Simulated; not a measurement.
# Geometry relaxation, with input and output: CO2

CO2, computed with RKS PBE0-D4/def2-TZVP.

Figures and captions count atoms from 1; the log counts them from 0 in places.

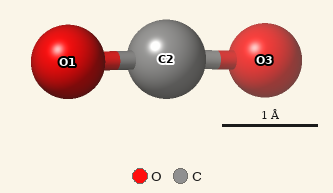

The input geometry (ball-and-stick view, seen at a tilt; atoms are numbered from 1 in the order of the input). Bond lengths as drawn: C–O 1.16 Å.

### Input
```yaml
crystal:
  periodic: [false, false, false]
  atoms:
    - {symbol: O, position_ang: [-1.040822, -0.221081, 2.448731]}
    - {symbol: C, position_ang: [-0.000603, -0.033017, 1.983191]}
    - {symbol: O, position_ang: [1.058131, 0.157733, 1.552401]}
basis:
  gaussian: {orbitals: def2-TZVP}
hamiltonian: {xc: pbe0, dispersion: d4}
relax: {f_tol: 0.005, max_steps: 200}
```

Run on 4 threads of Arm Neoverse V2, 23 GiB of memory available, shared host.

Run as:
```bash
dft run in.yaml --threads 4 --pin off --events-out ev --progress --plain --max-ram 9574MiB
```

### The program's output
```
Functional definition: PBE0
  name "PBE0"
  cite "Adamo & Barone, J. Chem. Phys. 110, 6158 (1999) doi:10.1063/1.478522"
  cite "Perdew, Burke & Ernzerhof, Phys. Rev. Lett. 77, 3865 (1996) doi:10.1103/PhysRevLett.77.3865"
  parent pbe
  parameter a = 0.25
  parameter kappa = 0.804
  parameter beta = 0.06672455060314922
  exchange = (1 - a)*pbe_x(kappa = kappa, mu = beta*pi^2/3) + a*exact_x
  correlation = pbe_c(beta = beta)
482 factors; their error is unknown
mean field evaluation 1: about -5125.1437 eV, gradient 4.7e1 eV
mean field evaluation 2: about -5121.0700 eV, gradient 7.0e1 eV
mean field evaluation 4: about -5128.4103 eV, gradient 7.6e-1 eV
mean field evaluation 8: about -5128.4124 eV, gradient 7.3e-3 eV
mean field evaluation 16: about -5128.4332 eV, gradient 8.2e-5 eV
mean field -5128.43315806 eV, -188.4664423817 hartree, gradient 8.2e-5 eV, S^2 0.000000; 0 other end points of the search recorded, 0 dependent functions left out
the calculation of the forces begins
reference -5128.43317297 eV, -188.4664429300 hartree; 11, 11 occupied and 82, 82 virtual orbitals, 482 factors
relax step   1: F+E_penalty+E_count = -5128.45490936 eV  Δ(F+E_penalty+E_count) = +0.000e0 eV  max|allowed force component| = 4.451e-1 eV/Å  Δτ_max = 0.0000 Å  (25 SCF iters, accepted)
these checks for a lower state are left out or cut short: starts, cluster_reference, orbital_swaps, neighbouring_geometries, increment
482 factors; their error is unknown
mean field -5128.43445071 eV, -188.4664898860 hartree, gradient 2.2e-5 eV, S^2 0.000000; 0 other end points of the search recorded, 0 dependent functions left out
the calculation of the forces begins
reference -5128.43446563 eV, -188.4664904343 hartree; 11, 11 occupied and 82, 82 virtual orbitals, 482 factors
relax step   2: F+E_penalty+E_count = -5128.45620216 eV  Δ(F+E_penalty+E_count) = -1.293e-3 eV  max|allowed force component| = 2.028e-1 eV/Å  Δτ_max = 0.0026 Å  (29 SCF iters, accepted)
these checks for a lower state are left out or cut short: starts, cluster_reference, orbital_swaps, neighbouring_geometries, increment
482 factors; their error is unknown
mean field evaluation 32: about -5128.4364 eV, gradient 2.2e-5 eV
mean field -5128.43642958 eV, -188.4665626078 hartree, gradient 2.2e-5 eV, S^2 0.000000; 0 other end points of the search recorded, 0 dependent functions left out
the calculation of the forces begins
reference -5128.43644450 eV, -188.4665631563 hartree; 11, 11 occupied and 82, 82 virtual orbitals, 482 factors
relax step   3: F+E_penalty+E_count = -5128.45818121 eV  Δ(F+E_penalty+E_count) = -1.979e-3 eV  max|allowed force component| = 1.276e-2 eV/Å  Δτ_max = 0.0107 Å  (29 SCF iters, accepted)
these checks for a lower state are left out or cut short: starts, cluster_reference, orbital_swaps, neighbouring_geometries, increment
482 factors; their error is unknown
mean field -5128.43642533 eV, -188.4665624520 hartree, gradient 2.2e-5 eV, S^2 0.000000; 0 other end points of the search recorded, 0 dependent functions left out
the calculation of the forces begins
reference -5128.43644026 eV, -188.4665630005 hartree; 11, 11 occupied and 82, 82 virtual orbitals, 482 factors
relax step   4: F+E_penalty+E_count = -5128.45817613 eV  Δ(F+E_penalty+E_count) = +5.077e-6 eV  max|allowed force component| = 2.497e-2 eV/Å  Δτ_max = 0.0004 Å  (28 SCF iters, rejected (line search))
these checks for a lower state are left out or cut short: starts, cluster_reference, orbital_swaps, neighbouring_geometries, increment
482 factors; their error is unknown
mean field -5128.43643154 eV, -188.4665626801 hartree, gradient 2.2e-5 eV, S^2 0.000000; 0 other end points of the search recorded, 0 dependent functions left out
the calculation of the forces begins
reference -5128.43644647 eV, -188.4665632286 hartree; 11, 11 occupied and 82, 82 virtual orbitals, 482 factors
relax step   5: F+E_penalty+E_count = -5128.45818289 eV  Δ(F+E_penalty+E_count) = -1.687e-6 eV  max|allowed force component| = 6.049e-6 eV/Å  Δτ_max = 0.0001 Å  (28 SCF iters, accepted)
482 factors; their error is unknown
mean field evaluation 64: about -5128.4364 eV, gradient 2.1e-3 eV
```

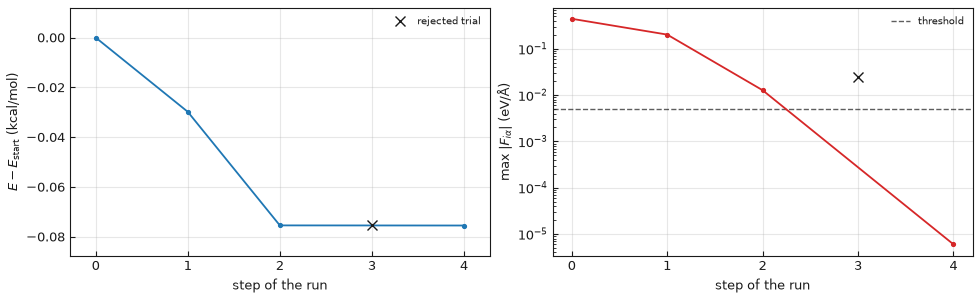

Progress of the relaxation, step by step (the first geometry is step 0 here and step 1 in the log). The energy falls by 0.08 kcal/mol in 4 geometry steps. The largest force component goes from 0.45 to under 0.0001 eV/Å. The line search rejected the trial step at point 3 (counted from 0) and went back. C2 moves most after the best rigid fit: 0.013 Å. By element the largest moves are C 0.013 Å, O 0.007 Å. (Atoms are counted from 1 in the order of the input.)

```
mean field -5128.43643154 eV, -188.4665626801 hartree, gradient 2.2e-5 eV, S^2 0.000000; 1 other end points of the search recorded, 0 dependent functions left out
the calculation of the forces begins
reference -5128.43644647 eV, -188.4665632286 hartree; 11, 11 occupied and 82, 82 virtual orbitals, 482 factors
Total energy: -5128.45819782 eV, -188.4673625760 hartree
Atom 0 at    -1.043916    -0.221530     2.442946 Å, force     0.000005     0.000001    -0.000002 eV/Å
Atom 1 at     0.005569    -0.032122     1.994774 Å, force     0.000002     0.000000     0.000000 eV/Å
Atom 2 at     1.055053     0.157287     1.546602 Å, force    -0.000006    -0.000001     0.000002 eV/Å
Dipole moment:    -0.000000    -0.000000    -0.000000 e Å
```

### Trajectory as extended XYZ (Å, eV, eV/Å), 5 frames, from step=1 to step=5
```
3
Properties=species:S:1:pos:R:3:forces:R:3 step=1 energy=-5128.45491
O    -1.0408   -0.2211    2.4487   -0.2124  -0.0359  -0.0682
C    -0.0006   -0.0330    1.9832    0.4451   0.0754   0.1340
O     1.0581    0.1577    1.5524   -0.2327  -0.0395  -0.0657
3
Properties=species:S:1:pos:R:3:forces:R:3 step=2 energy=-5128.45620
O    -1.0417   -0.2212    2.4478   -0.0726  -0.0111  -0.1014
C     0.0013   -0.0327    1.9849    0.1473   0.0225   0.2028
O     1.0572    0.1576    1.5515   -0.0747  -0.0114  -0.1013
3
Properties=species:S:1:pos:R:3:forces:R:3 step=3 energy=-5128.45818
O    -1.0438   -0.2215    2.4429   -0.0128  -0.0023   0.0051
C     0.0056   -0.0321    1.9947    0.0004   0.0001   0.0005
O     1.0550    0.1573    1.5467    0.0123   0.0022  -0.0056
3
Properties=species:S:1:pos:R:3:forces:R:3 step=4 energy=-5128.45818 accepted=F
O    -1.0441   -0.2216    2.4430    0.0250   0.0045  -0.0107
C     0.0056   -0.0321    1.9948    0.0000   0.0000   0.0000
O     1.0553    0.1573    1.5465   -0.0250  -0.0045   0.0107
3
Properties=species:S:1:pos:R:3:forces:R:3 step=5 energy=-5128.45818
O    -1.0439   -0.2215    2.4429    0.0000   0.0000   0.0000
C     0.0056   -0.0321    1.9948    0.0000   0.0000   0.0000
O     1.0551    0.1573    1.5466    0.0000   0.0000   0.0000
```

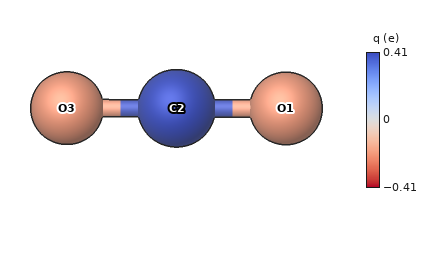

Mulliken charges, as the colour of each atom (ball-and-stick view, seen on its broad side; atoms are numbered from 1 in the order of the input; Mulliken charges depend strongly on the basis). By element: O −0.20 and C +0.39 e.

### Summary

```json
{"quantity": "outcome", "value": "converged"}
{"quantity": "total energy", "value": "−5128.4582 eV"}
{"quantity": "mean-field energy", "value": "−5128.4364 eV"}
{"quantity": "dispersion energy", "value": "−0.0218 eV"}
{"quantity": "SCF solution under orbital rotations", "value": "stable"}
{"quantity": "largest force (length of the vector) at the end", "value": "under 0.001 eV/Å"}
{"quantity": "dipole moment", "value": "0.00 D"}
{"quantity": "wall time", "value": "1.9 s (CPU time 6.4 s)"}
{"quantity": "peak memory", "value": "0.44 GiB"}
```
